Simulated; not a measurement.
# V_Al (site 2) in Al3GaN4 (Pm), charge +1

One charge state (+1) of a vacancy in Al3GaN4 (Pm), run in a cell of 96 host atoms with 1 Al taken out.

Main program and level: unnamed code; plane-wave PAW DFT, PBEsol; relaxation and single points of a defect supercell at fixed charge in a uniform background.

In doubt: warnings of the run leave room for a lower electronic state, so energies may not be the lowest and differences between runs may mislead.

## Step 1: The starting structure

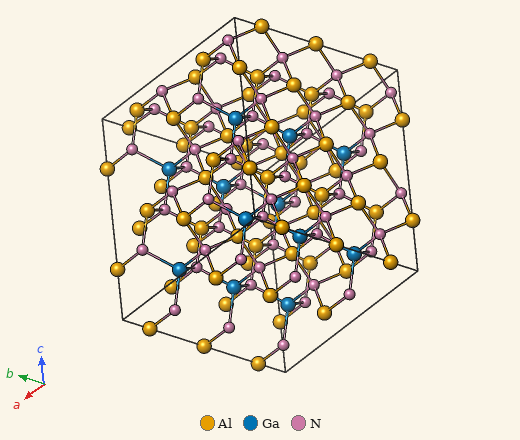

Start, viewed from a free direction; aluminium orange, gallium blue, nitrogen pink. Some periodic images of atoms are drawn too.

The cell holds 95 atoms: 35 Al, 12 Ga and 48 N. Cell: a = 10.087 Å, b = 9.390 Å, c = 10.836 Å, α = 90.0°, β = 90.0°, γ = 90.0°. It derives from Al3GaN4 (space group Pm). Nearest the centre at fractional (0.501, 0.667, 0.666): N92 at 1.90 Å, N78 at 1.90 Å, N93 at 1.90 Å, N48 at 1.91 Å, Al73 at 3.10 Å, Al89 at 3.10 Å, Ga91 at 3.10 Å, Al25 at 3.10 Å. The cell carries charge +1.

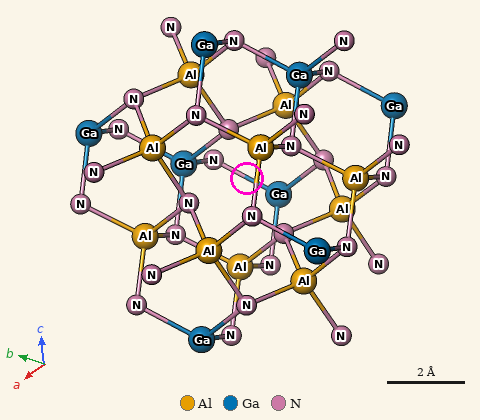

The atoms within 5 Å of the centre. A ring marks the centre wherever it is empty.

Screening for the image-charge correction: ε∞ = (4.99, 4.79, 4.80), ε0 = (9.98, 8.63, 8.67), from a response run on this crystal (DFPT, PBEsol) at that run's own cell.

The cell's shortest repeat is 9.4 Å.

The run is spin-polarised, with the moment locked to 2 μB.

## Step 2: Relaxing the atoms, PBEsol

Random displacements of about 0.05 Å break the site symmetry at the start, so that the relaxation can reach a distorted minimum if there is one. Forces are taken at one point at (¼, ¼, ¼). The cell holds 1 electron fewer than the neutral one, with a uniform background that keeps it neutral on the whole. The moment is locked at 2 μB to get this spin state; other moments, where tried, are runs of their own.

A first try with fixed occupations did not converge (99 cycles in all, 2.9 min). This run has a Fermi–Dirac width of 0.01 eV.

The input, qp1_M2.relax_smeared/input.yaml:

```yaml
crystal:
  lattice:
    - [5.04346018, 0.0, 0.00012639]
    - [0.0, 3.13005226, 0.0]
    - [-0.00322408, 0.0, 5.41800952]
  atoms:
    - { symbol: Al, position: [0.50022857, 0.5, 0.16733093] }
    - { symbol: Al, position: [0.00091951, 0.5, 0.83480524] }
    - { symbol: Al, position: [0.00108727, 0.0, 0.33169215] }
    - { symbol: Ga, position: [0.49941951, 0.0, 0.66620202] }
    - { symbol: "N", position: [0.11117457, 0.0, 0.66632662] }
    - { symbol: "N", position: [0.12245535, 0.5, 0.16715505] }
    - { symbol: "N", position: [0.6251239, 0.5, 0.84019356] }
    - { symbol: "N", position: [0.62319033, 0.0, 0.32629544] }
  supercell: [2, 3, 2]
  defects: [{ vacancy: 90 }]
total_charge: 1
basis:
  ecutwfc: 420
  xc_grid: 2
hamiltonian:
  xc: pbesol
kpoints:
  mp_grid: { grid: [1, 1, 1], shift: [0.25, 0.25, 0.25] }
magnetization:
  spin_polarized: true
  initial_magnetization: 2
  spin_locking: { lock_magnetization: hard }
scf:
  occupations: { method: fermi_dirac, width: 0.01 }
  max_iter: 80
output:
  forces: true
  charged_corrections: { epsilon: [4.99, 4.79, 4.8], static_epsilon: [9.98, 8.63, 8.67] }
relax:
  f_tol: 0.02
  max_steps: 80
  random_displacement: { amplitude: 0.05, seed: 5776 }
checkpoint:
  write: "../qp1_M2.relax_smeared.run"
  compress: false
  write_wavefunctions: true
  write_every: 100000
```

Run with:

```console
dft run input.yaml --threads 8 --pin off --max-ram 14131MiB --backend cpu --events-out ev --progress --plain --runs-dir out
```

Numbers of over 12 decimals in the logs are rounded to 6 here.

Output:

```text
[... repeated set-up lines and file paths are left out, and long positions are rounded to six places ...]
Engine: dft, aarch64-unknown-linux-gnu
Pseudopotentials: kind: paw
Pseudopotential: Al, paw, valence charge 3, recommended cutoff 420 eV (normal), Al.paw
Pseudopotential: Ga, paw, valence charge 13, recommended cutoff 420 eV (normal), Ga.paw
Pseudopotential: N, paw, valence charge 5, recommended cutoff 420 eV (normal), N.paw
Functional definition: PBEsol
  exchange = pbesol_x
  correlation = pbesol_c
Crystal: 95 atoms, lattice volume = 1026.364 Å³
Basis set: ecut = 420 eV, 20007 PW (Γ), exchange–correlation on 144×128×150 points (8 copies of the dense FFT grid, shifted against one another)
Bands: 346, of which v1, the nominal top of the filled ones, is band 250 counted from 1 (249 counted from 0)
Symmetry: 1 space group operations
k-points: 1
Non-local potential: Al, projectors of the file, l = 0: 2, l = 1: 2, l = 2: 1
Non-local potential: Ga, projectors of the file, l = 0: 2, l = 1: 2, l = 2: 3, l = 3: 1
Non-local potential: N, projectors of the file, l = 0: 2, l = 1: 2, l = 2: 1
PAW form: soft (Blöchl's): semilocal exchange-correlation on the pseudo side does not see the compensation charge
PAW frozen core: Al, regenerated for the run's functional, and the local potential with it (the file was generated under x = pbe(κ = 0.804, μ = 0.219515), c = pbe(β = 0.066725))
PAW frozen core: Ga, regenerated for the run's functional, and the local potential with it (the file was generated under x = pbe(κ = 0.804, μ = 0.219515), c = pbe(β = 0.066725))
PAW frozen core: N, regenerated for the run's functional, and the local potential with it (the file was generated under x = pbe(κ = 0.804, μ = 0.219515), c = pbe(β = 0.066725))
PAW one-centre angular grid: Al, 110 points (default); XC on 64 Gauss nodes
PAW one-centre angular grid: Ga, 590 points (default); XC on 64 Gauss nodes
PAW one-centre angular grid: N, 110 points (default); XC on 64 Gauss nodes
Initial density: superposition of atomic densities (chi_scale 0.1, normalization cell, long waves kept (reshape's long-wave potential 0.22 eV rms))
Starting moments: Σ|m| = 2 μB on 95 of 95 sites
Initial wavefunctions: pseudopotential atomic-orbital guess
Functional: x = pbesol(κ = 0.804, μ = 0.123457), c = pbesol(β = 0.046)
SCF iter   1: F=—  HF=-81614.066466 eV  |F-HF|=—  |Δ(HF+E_count)|=         —  Δρ=6.52e-2 (↑6.22e-2 ↓6.52e-2)  dr2=1.82e2  dr2_m=6.93e-1  M=2.000 μB ∫|m|=2.058 μB  β_m=0.30  ethr=3.10e-3  ⟨swp⟩=6.0  Hψ=2579  notcnv=0  defer=110
preconditioner: auto → Resta (q_TF=auto, 2.420 Å⁻¹)  ε∞=3.7  [insulator: Δε(μ)=0.139 eV  Ē_g=15.795 eV  σ=0.010 eV  W_gap=1.00  n_scr=252 (ndim 8)  ℏωp=25.9 eV  f_vac=0.000  D(μ)=0.19/eV (n_scr^D=0)  ε∞_Penn≈3.7]
spin=Collinear: Resta preconditioning applied to the charge; magnetization (m = ρ↑ − ρ↓) channel mixes plain (no charge-response kernel on spin).
SCF iter   2: F=—  HF=-81573.696436 eV  |F-HF|=—  |Δ(HF+E_count)|=    4.04e1  Δρ=3.47e-2 (↑3.45e-2 ↓3.47e-2)  dr2=5.14e1  dr2_m=4.20e-1  M=2.000 μB ∫|m|=2.052 μB  β_m=0.43  ethr=3.10e-3  ⟨swp⟩=2.0  Hψ=1305  notcnv=0  defer=183
SCF iter   3: F=—  HF=-81563.964224 eV  |F-HF|=—  |Δ(HF+E_count)|=    9.73e0  Δρ=2.53e-2 (↑2.32e-2 ↓2.53e-2)  dr2=3.23e1  dr2_m=9.11e-2  M=2.000 μB ∫|m|=2.067 μB  β_m=0.39  ethr=3.10e-3  ⟨swp⟩=3.0  Hψ=1315  notcnv=0  defer=181
SCF iter   4: F=—  HF=-81559.846278 eV  |F-HF|=—  |Δ(HF+E_count)|=    4.12e0  Δρ=1.46e-2 (↑1.46e-2 ↓1.36e-2)  dr2=9.23e0  dr2_m=5.79e-2  M=2.000 μB ∫|m|=2.144 μB  β_m=0.52  ethr=3.10e-3  ⟨swp⟩=3.5  Hψ=937  notcnv=0  defer=181
SCF iter   5: F=—  HF=-81560.650110 eV  |F-HF|=—  |Δ(HF+E_count)|=   8.04e-1  Δρ=1.67e-2 (↑1.54e-2 ↓1.67e-2)  dr2=1.68e1  dr2_m=7.77e-2  M=2.000 μB ∫|m|=2.127 μB  β_m=0.41  ethr=1.85e-3  ⟨swp⟩=2.5  Hψ=1094  notcnv=0  defer=181
SCF iter   6: F=—  HF=-81559.436043 eV  |F-HF|=—  |Δ(HF+E_count)|=    1.21e0  Δρ=1.15e-2 (↑1.15e-2 ↓1.05e-2)  dr2=8.18e0  dr2_m=4.13e-2  M=2.000 μB ∫|m|=2.173 μB  β_m=0.59  ethr=1.85e-3  ⟨swp⟩=2.0  Hψ=519  notcnv=0  defer=181
SCF iter   7: F=—  HF=-81558.821485 eV  |F-HF|=—  |Δ(HF+E_count)|=   6.15e-1  Δρ=4.66e-3 (↑4.66e-3 ↓3.21e-3)  dr2=3.94e-1  dr2_m=9.44e-2  M=2.000 μB ∫|m|=2.701 μB  β_m=0.74  ethr=1.64e-3  ⟨swp⟩=2.0  Hψ=515  notcnv=0  defer=181
SCF iter   8: F=—  HF=-81558.890081 eV  |F-HF|=—  |Δ(HF+E_count)|=   6.86e-2  Δρ=3.05e-3 (↑1.89e-3 ↓3.05e-3)  dr2=1.17e-1  dr2_m=4.42e-2  M=2.000 μB ∫|m|=2.900 μB  β_m=0.87  ethr=7.89e-5  ⟨swp⟩=4.0  Hψ=796  notcnv=0  defer=181
SCF iter   9: F=—  HF=-81558.985028 eV  |F-HF|=—  |Δ(HF+E_count)|=   9.49e-2  Δρ=4.12e-3 (↑4.12e-3 ↓1.42e-3)  dr2=3.69e-1  dr2_m=4.35e-2  M=2.000 μB ∫|m|=3.550 μB  β_m=0.81  ethr=2.35e-5  ⟨swp⟩=3.0  Hψ=1116  notcnv=0  defer=181  recentre
SCF iter  10: F=—  HF=-81558.947074 eV  |F-HF|=—  |Δ(HF+E_count)|=   3.80e-2  Δρ=2.05e-3 (↑1.75e-3 ↓2.05e-3)  dr2=5.54e-2  dr2_m=2.27e-2  M=2.000 μB ∫|m|=3.276 μB  β_m=0.67  ethr=2.35e-5  ⟨swp⟩=3.5  Hψ=978  notcnv=0  defer=181
SCF iter  11: F=—  HF=-81558.967594 eV  |F-HF|=—  |Δ(HF+E_count)|=   2.05e-2  Δρ=1.02e-3 (↑1.02e-3 ↓8.90e-4)  dr2=7.80e-3  dr2_m=7.21e-3  M=2.000 μB ∫|m|=3.542 μB  β_m=0.72  ethr=1.11e-5  ⟨swp⟩=3.5  Hψ=1123  notcnv=0  defer=182
SCF iter  12: F=—  HF=-81558.975019 eV  |F-HF|=—  |Δ(HF+E_count)|=   7.43e-3  Δρ=4.85e-4 (↑4.85e-4 ↓3.05e-4)  dr2=6.63e-3  dr2_m=4.12e-4  M=2.000 μB ∫|m|=3.595 μB  β_m=0.67  ethr=1.56e-6  ⟨swp⟩=2.5  Hψ=1111  notcnv=0  defer=182
SCF iter  13: F=—  HF=-81558.974380 eV  |F-HF|=—  |Δ(HF+E_count)|=   6.39e-4  Δρ=2.32e-4 (↑2.32e-4 ↓2.11e-4)  dr2=2.69e-3  dr2_m=1.18e-4  M=2.000 μB ∫|m|=3.612 μB  β_m=0.65  ethr=1.33e-6  ⟨swp⟩=2.0  Hψ=752  notcnv=0  defer=182
SCF iter  14: F=—  HF=-81558.974169 eV  |F-HF|=—  |Δ(HF+E_count)|=   2.12e-4  Δρ=1.43e-4 (↑1.43e-4 ↓9.38e-5)  dr2=5.73e-4  dr2_m=4.46e-5  M=2.000 μB ∫|m|=3.604 μB  β_m=0.59  ethr=5.38e-7  ⟨swp⟩=2.0  Hψ=670  notcnv=0  defer=182
SCF iter  15: F=—  HF=-81558.974117 eV  |F-HF|=—  |Δ(HF+E_count)|=   5.15e-5  Δρ=5.88e-5 (↑5.88e-5 ↓4.23e-5)  dr2=5.80e-5  dr2_m=1.45e-5  M=2.000 μB ∫|m|=3.609 μB  β_m=0.66  ethr=1.15e-7  ⟨swp⟩=2.0  Hψ=878  notcnv=0  defer=182
SCF iter  16: F=—  HF=-81558.974126 eV  |F-HF|=—  |Δ(HF+E_count)|=   8.76e-6  Δρ=2.88e-5 (↑2.68e-5 ↓2.88e-5)  dr2=1.56e-5  dr2_m=4.25e-6  M=2.000 μB ∫|m|=3.608 μB  β_m=0.69  ethr=1.16e-8  ⟨swp⟩=2.0  Hψ=947  notcnv=0  defer=182
SCF iter  17: F=—  HF=-81558.974129 eV  |F-HF|=—  |Δ(HF+E_count)|=   2.53e-6  Δρ=2.39e-5 (↑2.39e-5 ↓1.49e-5)  dr2=1.10e-5  dr2_m=2.11e-6  M=2.000 μB ∫|m|=3.607 μB  β_m=0.65  ethr=2.00e-9  ⟨swp⟩=3.0  Hψ=1661  notcnv=0
[...]
relax step   3: F+E_penalty+E_count = -81561.62467413 eV  Δ(F+E_penalty+E_count) = -8.170e-1 eV  max|allowed force component| = 3.484e-1 eV/Å  Δτ_max = 0.0827 Å  (36 SCF iters, dr2 threshold 7.20e-5 eV, accepted)
relax step   4: F+E_penalty+E_count = -81561.60639193 eV  Δ(F+E_penalty+E_count) = +1.828e-2 eV  max|allowed force component| = 7.458e-1 eV/Å  Δτ_max = 0.1963 Å  (8 SCF iters, dr2 threshold 1.28e-5 eV, rejected (line search))
relax step   5: F+E_penalty+E_count = -81561.68608708 eV  Δ(F+E_penalty+E_count) = -6.141e-2 eV  max|allowed force component| = 4.681e-2 eV/Å  Δτ_max = 0.0628 Å  (10 SCF iters, accepted)
relax step   6: F+E_penalty+E_count = -81561.68711125 eV  Δ(F+E_penalty+E_count) = -1.024e-3 eV  max|allowed force component| = 2.011e-2 eV/Å  Δτ_max = 0.0040 Å  (8 SCF iters, accepted)
SCF iter   1: F=—  HF=-81561.687003 eV  |F-HF|=—  |Δ(HF+E_count)|=         —  Δρ=1.63e-4 (↑1.63e-4 ↓8.66e-5)  dr2=1.74e-4  dr2_m=7.08e-5  M=2.000 μB ∫|m|=3.816 μB  β_m=0.30  ethr=5.36e-7  ⟨swp⟩=4.0  Hψ=1611  notcnv=0  defer=182
SCF iter   2: F=—  HF=-81561.687031 eV  |F-HF|=—  |Δ(HF+E_count)|=   2.79e-5  Δρ=1.13e-4 (↑1.13e-4 ↓5.85e-5)  dr2=7.31e-5  dr2_m=3.62e-5  M=2.000 μB ∫|m|=3.816 μB  β_m=0.60  ethr=3.47e-8  ⟨swp⟩=1.0  Hψ=796  notcnv=0  defer=182
SCF iter   3: F=—  HF=-81561.687201 eV  |F-HF|=—  |Δ(HF+E_count)|=   1.70e-4  Δρ=1.73e-5 (↑1.73e-5 ↓1.46e-5)  dr2=6.55e-6  dr2_m=9.40e-7  M=2.000 μB ∫|m|=3.816 μB  β_m=0.58  ethr=1.46e-8  ⟨swp⟩=2.0  Hψ=1003  notcnv=0  defer=182
SCF iter   4: F=—  HF=-81561.687202 eV  |F-HF|=—  |Δ(HF+E_count)|=   5.03e-7  Δρ=7.72e-6 (↑7.72e-6 ↓4.64e-6)  dr2=7.75e-7  dr2_m=1.52e-7  M=2.000 μB ∫|m|=3.816 μB  β_m=0.72  ethr=1.31e-9  ⟨swp⟩=2.0  Hψ=903  notcnv=0  defer=182
SCF iter   5: F=—  HF=-81561.687202 eV  |F-HF|=—  |Δ(HF+E_count)|=   1.97e-7  Δρ=3.10e-6 (↑2.53e-6 ↓3.10e-6)  dr2=2.96e-7  dr2_m=2.20e-8  M=2.000 μB ∫|m|=3.816 μB  β_m=0.63  ethr=1.55e-10  ⟨swp⟩=2.0  Hψ=1008  notcnv=0  defer=182
iter 6 did not close the SCF: its close was put off for a magnetic moment that had not settled (scf_convergence_deferred on its scf_iter line)
SCF iter   6: F=-81561.687202 eV  HF=-81561.687202 eV  |F-HF|=2.02e-9  |Δ(HF+E_count)|=   3.26e-8  Δρ=1.09e-6 (↑1.09e-6 ↓8.04e-7)  dr2=1.56e-8  dr2_m=6.31e-9  M=2.000 μB ∫|m|=3.816 μB  β_m=0.80  ethr=2.00e-11  ⟨swp⟩=2.0  Hψ=1710  notcnv=0
SCF iter   7: F=-81561.687202 eV  HF=-81561.687202 eV  |F-HF|=1.26e-8  |Δ(HF+E_count)|=   8.45e-9  Δρ=8.06e-7 (↑3.72e-7 ↓8.06e-7)  dr2=1.56e-8  dr2_m=7.40e-10  M=2.000 μB ∫|m|=3.817 μB  ethr=3.12e-12  ⟨swp⟩=1.0  Hψ=1692  notcnv=0
SCF 7 converged in 7 iterations: F = -81561.687202 eV  dr2 = 1.56e-8
relax step   7: F+E_penalty+E_count = -81561.68720171 eV  Δ(F+E_penalty+E_count) = -9.047e-5 eV  max|allowed force component| = 8.661e-3 eV/Å  Δτ_max = 0.0045 Å  (7 SCF iters, accepted)
NSCF: frozen V_eff on 1 k-points
the band table was solved once a step of the walk had ended and its energy, with any forces and stress, was formed, with the checks that follow a solve (3071 applications of the Hamiltonian). They found nothing against the state; [...]
SCF converged after 7 iterations
Stability checked in part: among states of this total moment the steps that led to this state did not find it unstable. No probe was made; neither looks for a lower state of another moment (fixed_total_moment; see scf.lower_state_search)
Magnetization: 2.0000 μB (251.0000 up, 249.0000 down)
Absolute magnetization: 3.8264 μB (∫|ρ↑−ρ↓|, with the PAW one-centre terms)
Spin contamination: 0.7695 ħ² per cell (⟨S²⟩ above its minimum at these occupations)
Per-site moments (μB) at R_I (Å): [(4.524327884454931e-5, 0.776318), (-6.638887510585952e-5, 0.781163), (2.0344019016572304e-5, 0.781844), [... 92 left out ...]
Free energy (F): -81561.687202 eV
Harris-Foulkes:  -81561.687202 eV  (|F-HF|=1.26e-8)
Internal energy: -81561.687202 eV  (E = F + TS)
E sigma→0 (E₀):  -81561.687202 eV
Entropy (-TS):   -0.000000 eV (-0.000 meV/atom)
Fermi energy:    7.470692 (↑ 7.572492, ↓ 7.467216) eV
--- Per-component energies (eV) ---
  E_band       = 154.494536
  E_kinetic    = 8626.176164
  E_local      = -38474.318231  (includes V_loc(G=0)·N_el)
  E_nonlocal   = 7704.113397
  E_hartree    = 16902.006771
  E_xc         = -5101.653901
  E_vxc        = -5424.738171  (∫ρ·V_xc dr)
  E_paw        = -45255.307375  (= ΣΔE_a)
  E_vpaw       = -6080.756280  (= ΣTr[D̂ρ^β])
  E_aug_tail   = 0.003567  (compensation charges beyond the density's cutoff)
  E_ewald      = -25975.081937
  E_core_change = 12.374343  (= ΣΔE_core)
  E_smearing   = -0.000000  (= −TS)
  E_closure    = 0.000000  (closes the sum)
  E_deformation_potential = 17.147148  (in the stress; not in F)
  Σ components = -81561.687202   (vs F -81561.687202, Δ=0.00e0)
--- Forces (eV/Å), atoms counted from 1 ---
  atom   1  Al     0.00119256    -0.00046726    -0.00111633
  atom   2  Al     0.00139516     0.00015647    -0.00081154
  [... 22 atoms left out ...]
  atom  25  Al     0.00313089    -0.00115102    -0.00006597
  [... 15 atoms left out ...]
  atom  41  Al     0.00293207     0.00121327    -0.00001887
  [... 2 atoms left out ...]
  atom  44  Ga     0.00026015     0.00023073     0.00005691
  [... 3 atoms left out ...]
  atom  48  N     -0.00246075     0.00018733    -0.00021024
  [... 24 atoms left out ...]
  atom  73  Al    -0.00106413     0.00196713     0.00151944
  [... 4 atoms left out ...]
  atom  78  N      0.00164658    -0.00064981    -0.00090893
  [... 10 atoms left out ...]
  atom  89  Al    -0.00064779    -0.00148766     0.00136895
  [... 1 atom left out ...]
  atom  91  Ga    -0.00101015    -0.00035555    -0.00029770
  atom  92  N      0.00131950     0.00011715     0.00045474
  atom  93  N      0.00158586     0.00058140    -0.00103899
  [... 2 atoms left out ...]
  max |Σ_I F_I| component: 7.35e-5 eV/Å
--- Charged-cell corrections in eV (Makov–Payne, q = +1.000 e, ε = [9.980, 8.630, 8.670]) ---
  F (periodic)     = -81561.687202  (uncorrected; the corrections below are reported, never added to it)
  E_corr1          = +0.221687  (monopole, q²α_M/2ε̄L, of the cell on which ε is isotropic)
  F Makov-Payne    = -81561.465515  (F + E_corr1; no measured alignment; for a localised charge, not one spread in a band: unchecked)
  no potential alignment in this run, which stands beside a crystal: run the host's input off dft write-host-input, and read the two finished runs by dft place-levels (neither reads a slab, a wire or a sheet, whose cell leaves a vacuum)
--- Band table (eV) ---
  k-point 0 ↑: bands = ["-7.7152", "-7.4034", "-7.3339", "-7.2758", [... 338 left out ...] "17.2961", "17.3080", "17.3510", "17.3862"]
  k-point 0 ↓: bands = ["-7.6940", "-7.3829", "-7.3158", "-7.2530", [... 338 left out ...] "17.3172", "17.3334", "17.3707", "17.4029"]
--- Relaxed structure (7 steps of the walk, 6 accepted, 0 SCFs on fresh bases) ---
  F+E_penalty+E_count = -81561.68720171 eV   max|allowed force component| = 8.661e-3 eV/Å
  atoms:
    - { symbol: Al, position: [0.249827, 0.167207, 0.083621] }
    - { symbol: Al, position: [0.000467, 0.167318, 0.417202] }
    [... 22 atoms left out ...]
    - { symbol: Al, position: [0.249607, 0.496016, 0.581317] }
    [... 15 atoms left out ...]
    - { symbol: Al, position: [0.249780, 0.838508, 0.581341] }
    [... 2 atoms left out ...]
    - { symbol: Ga, position: [0.250744, 0.667198, 0.837038] }
    [... 3 atoms left out ...]
    - { symbol: N, position: [0.284863, 0.667256, 0.663782] }
    [... 24 atoms left out ...]
    - { symbol: Al, position: [0.754395, 0.500187, 0.583285] }
    [... 4 atoms left out ...]
    - { symbol: N, position: [0.568819, 0.478138, 0.572029] }
    [... 10 atoms left out ...]
    - { symbol: Al, position: [0.754608, 0.834059, 0.583488] }
    [... 1 atom left out ...]
    - { symbol: Ga, position: [0.752425, 0.667251, 0.832549] }
    - { symbol: N, position: [0.563750, 0.667202, 0.857049] }
    - { symbol: N, position: [0.569140, 0.856981, 0.571659] }
    [... 2 atoms left out ...]
```

Wall time 5.3 min (8 threads of Arm Neoverse V2, shared host); peak memory 4.3 GiB; 41 min of CPU time.

(Part 1 of 2 ends here.)

[Logs are printed without paths, hosts, clocks, repeated set-up lines and the standing remarks that a program may print on its own settings, such as how far it seeks lower states.]

[Hosts, paths, dates, database ids (printed as entryN), source tags and the programs' standing remarks are cut or masked in the printed files.]

[A defect's name tells the site on which it was built; relaxed atoms can leave that site.]

[For some hosts the program warned that the k-mesh of the response run may be too coarse for force constants and the static dielectric constant; such warnings are not shown here.]
